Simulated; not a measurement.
# ThSi (Pnma) as a conductor: channels at the Fermi level

Aim: how many channels does ThSi (Pnma) offer at the Fermi level along one axis?

Main program and level: unnamed code; plane-wave DFT, PBEsol, PAW files; ballistic transport by layer matching (Landauer), zero bias.

## (1) Starting point

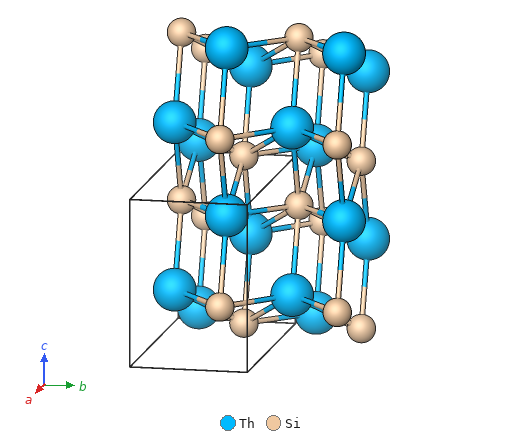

The cell as given, slightly off an axis (thorium blue, silicon light orange). 1×2×2 cells are drawn.

## (2) The bulk crystal

A single point of the primitive cell comes first: the pressure and the density of states show where the cell and the Fermi level stand.

input.yaml reads:

```yaml
crystal:
  lattice:
    - [7.96498443, 0.0, 0.0]
    - [0.0, 4.14291393, 0.0]
    - [0.0, 0.0, 5.92058138]
  atoms:
    - { symbol: Th, position: [0.17986721, 0.25, 0.12381104] }
    - { symbol: Th, position: [0.82013279, 0.75, 0.87618896] }
    - { symbol: Th, position: [0.32013279, 0.75, 0.62381104] }
    - { symbol: Th, position: [0.67986721, 0.25, 0.37618896] }
    - { symbol: Si, position: [0.03860205, 0.25, 0.62865403] }
    - { symbol: Si, position: [0.96139795, 0.75, 0.37134597] }
    - { symbol: Si, position: [0.46139795, 0.75, 0.12865403] }
    - { symbol: Si, position: [0.53860205, 0.25, 0.87134597] }
hamiltonian:
  xc: pbesol
scf:
  occupations: { method: fermi_dirac, width: 0.05 }
kpoints:
  mp_grid: { grid: [5, 10, 7] }
output:
  dos: { projected: false, e_range: [-8, 6], de: 0.05 }
  forces: true
  stress: true
  write_potential: true
  write_density: true
  volumetric_format: npy
  elf: true
```

Launch:

```bash
> dft run input.yaml --threads 4 --pin off --max-ram 8192MiB --backend cpu --events-out ev --progress --plain --runs-dir out
```

Numbers of over 12 decimals in the logs are rounded to 6 here.

What it wrote:

```text
Engine: dft, x86_64-unknown-linux-gnu
Pseudopotentials: kind: paw
Pseudopotential: Th, paw, valence charge 12, recommended cutoff 420 eV (normal), Th.paw
Pseudopotential: Si, paw, valence charge 4, recommended cutoff 420 eV (normal), Si.paw
Functional definition: PBEsol
  exchange = pbesol_x
  correlation = pbesol_c
Crystal: 8 atoms, lattice volume = 195.369 Å³
Basis set: ecut = 420 eV, 3789 PW (Γ), exchange–correlation on 108×60×80 points (8 copies of the dense FFT grid, shifted against one another)
Bands: 40, of which v1, the nominal top of the filled ones, is band 32 counted from 1 (31 counted from 0)
Symmetry: 8 space group operations
Space group: Pnma (ITA 62), of the structure as read, at distance tolerance 5.8e-5 Å
k-points: 72 of 350
Non-local potential: Th, projectors of the file, l = 0: 3, l = 1: 2, l = 2: 2, l = 3: 3
Non-local potential: Si, projectors of the file, l = 0: 2, l = 1: 2, l = 2: 2
PAW form: soft (Blöchl's): semilocal exchange-correlation on the pseudo side does not see the compensation charge
PAW frozen core: Th, regenerated for the run's functional, and the local potential with it (the file was generated under x = pbe(κ = 0.804, μ = 0.219515), c = pbe(β = 0.066725))
PAW frozen core: Si, regenerated for the run's functional, and the local potential with it (the file was generated under x = pbe(κ = 0.804, μ = 0.219515), c = pbe(β = 0.066725))
PAW one-centre angular grid: Th, 590 points (default); XC on 64 Gauss nodes
PAW one-centre angular grid: Si, 110 points (default); XC on 64 Gauss nodes
Initial density: superposition of atomic densities (neutral atoms: chi_scale 0, normalization atom), corrected by the library's trained network
Initial wavefunctions: pseudopotential atomic-orbital guess
Functional: x = pbesol(κ = 0.804, μ = 0.123457), c = pbesol(β = 0.046)
SCF iter   1: F=—  HF=-54716.195267 eV  |F-HF|=—  |Δ(HF+E_count)|=         —  Δρ=4.21e-3  dr2=4.37e-2  ethr=1.77e-3  ⟨swp⟩=6.1  Hψ=13693  notcnv=0
preconditioner: auto → Kerker (q_TF=auto, 2.265 Å⁻¹)  [metal: Δε(μ)=0.039 eV  Ē_g=10.342 eV  σ=0.050 eV  W_gap=0.19  n_scr=42 (ndim 8)  ℏωp=19.9 eV  f_vac=0.000  D(μ)=5.14/eV (n_scr^D=34)]
SCF iter   2: F=—  HF=-54716.186585 eV  |F-HF|=—  |Δ(HF+E_count)|=   8.68e-3  Δρ=2.36e-3  dr2=1.20e-2  ethr=6.83e-5  ⟨swp⟩=3.3  Hψ=5808  notcnv=0
SCF iter   3: F=—  HF=-54716.184687 eV  |F-HF|=—  |Δ(HF+E_count)|=   1.90e-3  Δρ=3.56e-4  dr2=3.72e-4  ethr=1.87e-5  ⟨swp⟩=2.9  Hψ=5017  notcnv=0
SCF iter   4: F=—  HF=-54716.184646 eV  |F-HF|=—  |Δ(HF+E_count)|=   4.12e-5  Δρ=9.92e-5  dr2=2.51e-5  ethr=5.82e-7  ⟨swp⟩=2.2  Hψ=3736  notcnv=0
SCF iter   5: F=—  HF=-54716.184749 eV  |F-HF|=—  |Δ(HF+E_count)|=   1.03e-4  Δρ=1.50e-5  dr2=5.37e-7  ethr=3.92e-8  ⟨swp⟩=2.5  Hψ=4534  notcnv=0
SCF iter   6: F=-54716.184749 eV  HF=-54716.184749 eV  |F-HF|=8.40e-9  |Δ(HF+E_count)|=   1.71e-8  Δρ=3.10e-6  dr2=2.15e-8  ethr=1.56e-10  ⟨swp⟩=14.8  Hψ=23043  notcnv=0
SCF 1 converged in 6 iterations: F = -54716.184749 eV  dr2 = 2.15e-8
  greatest PAW one-centre occupation: 0.979 electrons in one spin orbital (limit 2), on the Th atom at site 3 (counted from 0), in its partial waves of l = 0
SCF converged after 6 iterations
Free energy (F): -54716.184749 eV
Harris-Foulkes:  -54716.184749 eV  (|F-HF|=8.40e-9)
Internal energy: -54716.140962 eV  (E = F + TS)
E sigma→0 (E₀):  -54716.162855 eV
Entropy (-TS):   -0.043787 eV (-5.473 meV/atom)
Fermi energy:    13.042947 eV
--- Per-component energies (eV) ---
  E_band       = -5.131891
  E_kinetic    = 1058.682414
  E_local      = -1438.032989  (includes V_loc(G=0)·N_el)
  E_nonlocal   = 734.144998
  E_hartree    = 368.664399
  E_xc         = -1766.500073
  E_vxc        = -903.359260  (∫ρ·V_xc dr)
  E_paw        = -49485.814573  (= ΣΔE_a)
  E_vpaw       = -193.898712  (= ΣTr[D̂ρ^β])
  E_aug_tail   = 0.000023  (compensation charges beyond the density's cutoff)
  E_ewald      = -4187.960719
  E_core_change = 0.675557  (= ΣΔE_core)
  E_smearing   = -0.043787  (= −TS)
  E_closure    = -0.000000  (closes the sum)
  Σ components = -54716.184749   (vs F -54716.184749, Δ=0.00e0)
--- Forces (eV/Å), atoms counted from 1 ---
  atom   1  Th     0.02547715     0.00000000     0.04037119
  atom   2  Th    -0.02547715     0.00000000    -0.04037119
  atom   3  Th    -0.02547715     0.00000000     0.04037119
  atom   4  Th     0.02547715     0.00000000    -0.04037119
  atom   5  Si    -0.03729021     0.00000000    -0.06651063
  atom   6  Si     0.03729021    -0.00000000     0.06651063
  atom   7  Si     0.03729021    -0.00000000    -0.06651063
  atom   8  Si    -0.03729021    -0.00000000     0.06651063
  max |Σ_I F_I| component: 1.56e-17 eV/Å
--- Stress (GPa, compression-positive) ---
       -3.452731       0.000000       0.000000
        0.000000      -3.318494       0.000000
        0.000000       0.000000      -3.858465
  P = ⅓ Tr σ = -3.5432 GPa (-35.432 kbar)
--- Band table (eV; the first three rows and the last of 72) ---
  k-point 0: bands = [... 28 lower, 12.7453, 12.7754, 12.7818, 12.9803, 13.1677, 13.2108, 13.4813, 13.6023, ... 4 higher]
  k-point 1: bands = [... 28 lower, 12.4581, 12.8068, 12.8919, 12.9069, 12.9752, 13.2256, 13.4334, 13.7512, ... 4 higher]
  k-point 2: bands = [... 28 lower, 12.1504, 12.4762, 12.5569, 13.1219, 13.1771, 13.1808, 13.3764, 13.7589, ... 4 higher]
  k-point 71: bands = [... 28 lower, 12.1782, 12.1782, 12.2177, 12.2177, 13.7207, 13.7207, 14.0285, 14.0285, ... 4 higher]
```

It took 3.5 s on 4 threads of AMD EPYC 9R45, shared host; peak memory 0.9 GiB; 13 s of CPU time.

The column dr2 measures how far the density is from self-consistency, as an energy; F and HF (Harris–Foulkes) agree once it is small.

This step gave:

| Quantity | Value |
| --- | --- |
| free energy | -54716.1847 eV |
| energy at zero smearing | -54716.1629 eV |
| Fermi energy | 13.04 eV |
| pressure | -3.543 GPa |

The density of states has structure finer than the step of the table below, so its rows give means over 0.5 eV, whole bins alone (the curve runs from -8 to 0.85 eV). Peaks (eV: height): -6.05: 6.39, -2.65: 6.88, -2.05: 11.7, -1.75: 10.6, -0.90: 7.92, -0.25: 9.00, 0.20: 7.07.

Cut short of the highest computed levels, where the bands run out. Density of states against energy, zero at the Fermi level; means over each step:

```tsv
energy (eV)	density of states (states/eV a cell)
-7.5	0.746
-7.0	1.71
-6.5	1.68
-6.0	3.60
-5.5	0.310
-5.0	0
-4.5	0.119
-4.0	3.80
-3.5	3.62
-3.0	5.60
-2.5	5.69
-2.0	7.96
-1.5	5.23
-1.0	5.88
-0.5	7.28
0.0	5.61
0.5	6.77
```

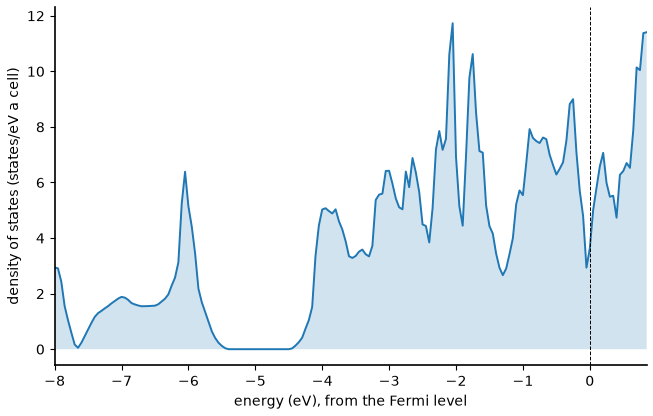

Density of states against energy.

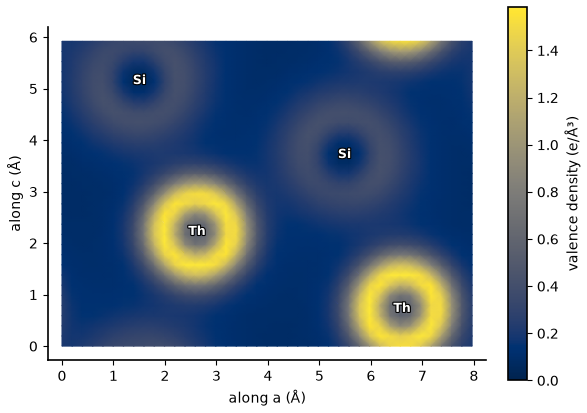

Valence density in the ac plane at fractional y = 0.250, with atoms of Th and Si within 0.2 Å of it. It is the smooth field of the valence electrons, not physical close to the nuclei. The map starts off the cell's origin, so that atoms lie inside it.

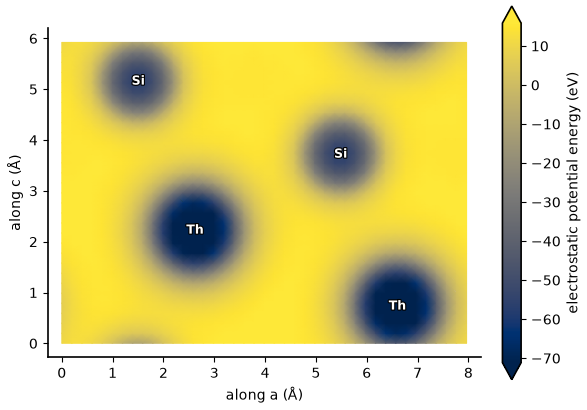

Electrostatic potential energy in the ac plane at fractional y = 0.250, with atoms of Th and Si within 0.2 Å of it. With pseudopotentials it is smooth inside the atoms' cores, unlike the true potential. The map starts off the cell's origin, so that atoms lie inside it.

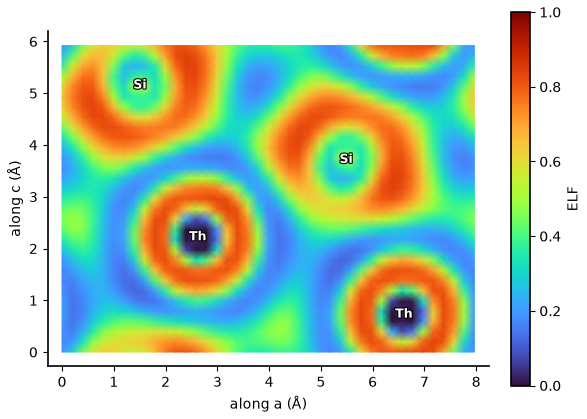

ELF in the ac plane at fractional y = 0.250, with atoms of Th and Si within 0.2 Å of it. It is the smooth field of the valence electrons, not physical close to the nuclei. The map starts off the cell's origin, so that atoms lie inside it.

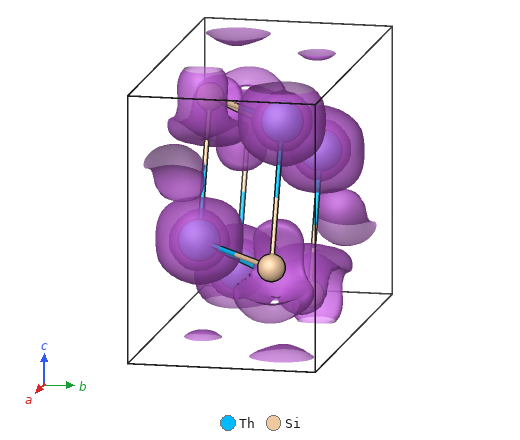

Surface of ELF = 0.76.

The pressure of -3.5 GPa shows that this functional would shrink the cell, by an amount that the stiffness sets; the lattice is kept as given.

## (3) Current along the normal of (100)

System of this step: ThSi. Symmetry: Pnma, No. 62, orthorhombic system. The conventional cell has a = 7.965 Å, b = 4.143 Å, c = 5.921 Å, α = 90.00°, β = 90.00°, γ = 90.00°. Nearest to Si lie 2 Si at 2.64 Å and 7 Th at 3.05 to 3.22 Å. Nearest to Th lie 7 Si at 3.05 to 3.22 Å. built on the (1 0 0) plane. Farther neighbours are not listed.

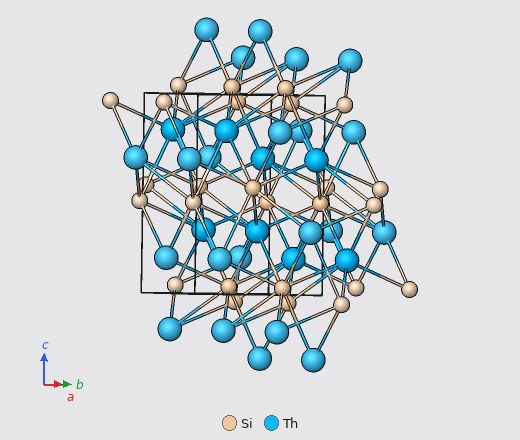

The cell of this step (silicon light orange, thorium blue). 2×1×1 cells are drawn. Some periodic images of atoms are drawn too.

input.yaml reads:

```yaml
crystal:
  lattice:
    - [4.14291393, 0.0, 0.0]
    - [0.0, 5.92058138, 0.0]
    - [0.0, 0.0, 7.96498443]
  atoms:
    - { symbol: Si, position: [0.75, 0.37134597, 0.03860205] }
    - { symbol: Th, position: [0.75, 0.87618896, 0.17986721] }
    - { symbol: Th, position: [0.25, 0.37618896, 0.32013279] }
    - { symbol: Si, position: [0.25, 0.87134597, 0.46139795] }
    - { symbol: Si, position: [0.75, 0.12865403, 0.53860205] }
    - { symbol: Th, position: [0.75, 0.62381104, 0.67986721] }
    - { symbol: Th, position: [0.25, 0.12381104, 0.82013279] }
    - { symbol: Si, position: [0.25, 0.62865403, 0.96139795] }
hamiltonian:
  xc: pbesol
scf:
  occupations: { method: fermi_dirac, width: 0.05 }
kpoints:
  mp_grid: { grid: [10, 7, 5] }
output:
  transmission:
    leads: [[0, 0]]
    kmesh: [18, 12]
    e_range: [-0.27, 0.27]
    de: 0.036
```

What it wrote:

```text
[...]
Crystal: 8 atoms, lattice volume = 195.369 Å³
Basis set: ecut = 420 eV, 3789 PW (Γ)
Bands: 40, of which v1, the nominal top of the filled ones, is band 32 counted from 1 (31 counted from 0)
Symmetry: 8 space group operations
[...]
k-points: 72 of 350
[...]
SCF iter   1: F=—  HF=-54716.195582 eV  |F-HF|=—  |Δ(HF+E_count)|=         —  Δρ=4.20e-3  dr2=4.36e-2  ethr=1.77e-3  ⟨swp⟩=6.2  Hψ=13726  notcnv=0
[...]
SCF iter   6: F=-54716.184785 eV  HF=-54716.184785 eV  |F-HF|=8.24e-9  |Δ(HF+E_count)|=   1.66e-8  Δρ=3.17e-6  dr2=2.22e-8  ethr=1.56e-10  ⟨swp⟩=7.9  Hψ=9667  notcnv=0
SCF 1 converged in 6 iterations: F = -54716.184785 eV  dr2 = 2.22e-8
[...]
transmission: 112 of 1120 steps passed
transmission: 224 of 1120 steps passed
[...]
transmission: 1120 of 1120 steps passed
SCF converged after 6 iterations
Free energy (F): -54716.184785 eV
[...]
Internal energy: -54716.140997 eV  (E = F + TS)
E sigma→0 (E₀):  -54716.162891 eV
Entropy (-TS):   -0.043787 eV (-5.473 meV/atom)
Fermi energy:    13.042961 eV
[...]
--- Band table (eV; the first three rows and the last of 72) ---
  k-point 0: bands = [... 28 lower, 12.7453, 12.7755, 12.7819, 12.9803, 13.1677, 13.2108, 13.4813, 13.6023, ... 4 higher]
  k-point 1: bands = [... 28 lower, 12.6335, 12.6518, 12.7359, 13.2469, 13.2895, 13.3275, 13.4576, 13.7340, ... 4 higher]
  k-point 2: bands = [... 28 lower, 12.3143, 12.5672, 12.6302, 12.8476, 13.4615, 13.4873, 13.8342, 13.8785, ... 4 higher]
  k-point 71: bands = [... 28 lower, 12.1782, 12.1782, 12.2177, 12.2177, 13.7207, 13.7207, 14.0285, 14.0285, ... 4 higher]
--- Transmission ---
  basis      : 207 plane waves across, 16 finite elements along
  points     : 70, standing for a mesh of 18 x 12
  filling    : by the input's occupations and mesh, since the crystals that have channels conduct as metals do. If one of these is a semiconductor, that mesh has misplaced its level
  energies   : 16 from -0.270000 to 0.270000 eV about the Fermi level, 0.036000 eV apart; the leads are filled to 0.000000 eV, and channels, transmission and decay are at 0.018000 eV
  crystal 0  : Si4Th4, at the sites [0, 0], period 7.9650 Å: whole cells are its period
    offset         : up to 0.0000 Å between an atom of the period and one for which it stands
    filled         : 1.4 meV under the level at which it is neutral
    channels       : 9.074074e-1 a spin
    conductance    : 2.8699e14 S/m² at 300 K; may be off by some 0.1 % by where its bands' edges are placed, 18.5 % from the k-mesh, 0.1 % from the distance to neutral
    slowest decay  : 0.0038 /Å at (0.2778, 0.4167)
```

Wall time 6.8 min (4 threads); peak memory 1.1 GiB; 19 min of CPU time.

This step gave:

```yaml
free_energy: -54716.1848 eV
cell_area: 24.53 Å²
ballistic_conductance_of_the_lead: 2.87e14 S/m²
estimated_errors_of_the_lead_s_conductance: 0.1, 18.5, 0.1 % (band edges, k-mesh, distance from neutral)
lead_conductance_per_cell: 0.9085 G₀
```

Per spin. Open channels, zone mean, lead against energy, zero at the Fermi level:

```tsv
energy (eV)	open channels, zone mean, lead
-0.270	1.45
-0.234	1.43
-0.198	1.25
-0.162	1.12
-0.126	1.11
-0.090	0.903
-0.054	0.778
-0.018	0.907
0.018	0.907
0.054	0.935
0.090	0.972
0.126	1.07
0.162	1.13
0.198	1.23
0.234	1.14
0.270	1.11
```

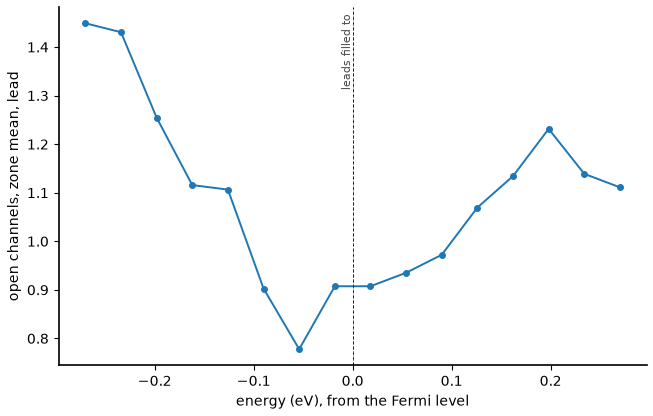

Open channels, zone mean, lead, plotted against energy.

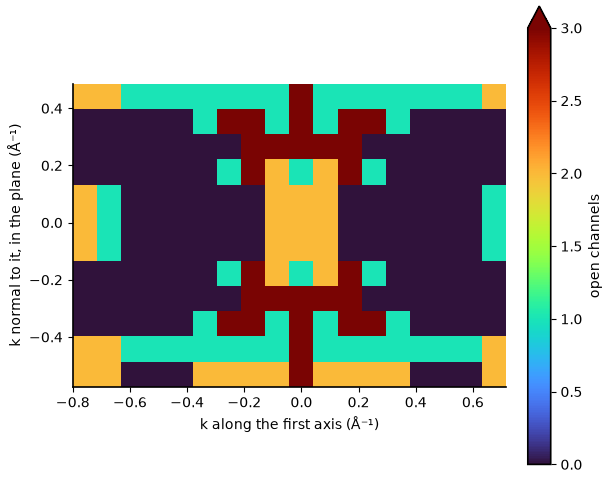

Open channels over k1 and k2. At -0.0180 eV from the Fermi level (the log's summary may quote the solved energy on the other side of it).

K parallel (0, 0); listed up to 1.5 Å⁻¹. Im kz of the slowest decaying states against energy, zero at the Fermi level:

```tsv
energy (eV)	decay 1 (Å⁻¹)	decay 2 (Å⁻¹)	decay 3 (Å⁻¹)	decay 4 (Å⁻¹)
-0.270	0.0326	0.0921	0.103	0.399
-0.234	0.0339	0.0581	0.0857	0.134
-0.198	0.0525	0.0776	0.0779	0.152
-0.162	0.0618	0.0683	0.0885	0.164
-0.126	0.0558	0.0675	0.0946	0.173
-0.090	0.0374	0.0706	0.0973	0.180
-0.054	0.0718	0.0971	0.186	0.341
-0.018	0.0709	0.0945	0.189	0.330
0.018	0.0677	0.0893	0.192	0.318
0.054	0.0612	0.0814	0.194	0.306
0.090	0.0482	0.0700	0.195	0.294
0.126	0.0187	0.0532	0.196	0.280
0.162	0.0204	0.0674	0.196	0.266
0.198	0.0825	0.195	0.252	0.325
0.234	0.0179	0.0916	0.194	0.236
0.270	0.0148	0.0974	0.192	0.219
```

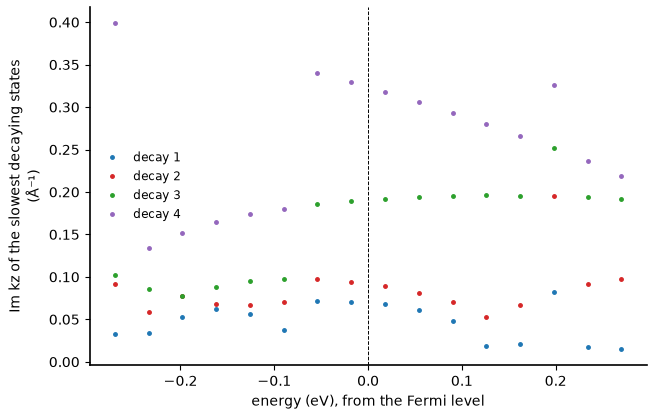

Im kz of the slowest decaying states, plotted against energy.

The program's largest error estimate for it is 18 %, from the k-mesh.

By hand: G/A = G0 N/A = 7.748×10⁻⁵ S × 0.9085 / 24.53×10⁻²⁰ m² = 0.287×10¹⁵ S/m², with N the thermal mean of the channels per spin.

(Part 1 of 2 ends here.)

[Logs are printed without paths, hosts, clocks, repeated set-up lines and the standing remarks that a program may print on its own settings, such as how far it seeks lower states.]

[Hosts, paths, dates, database ids (printed as entryN), source tags and the programs' standing remarks are cut or masked in the printed files.]
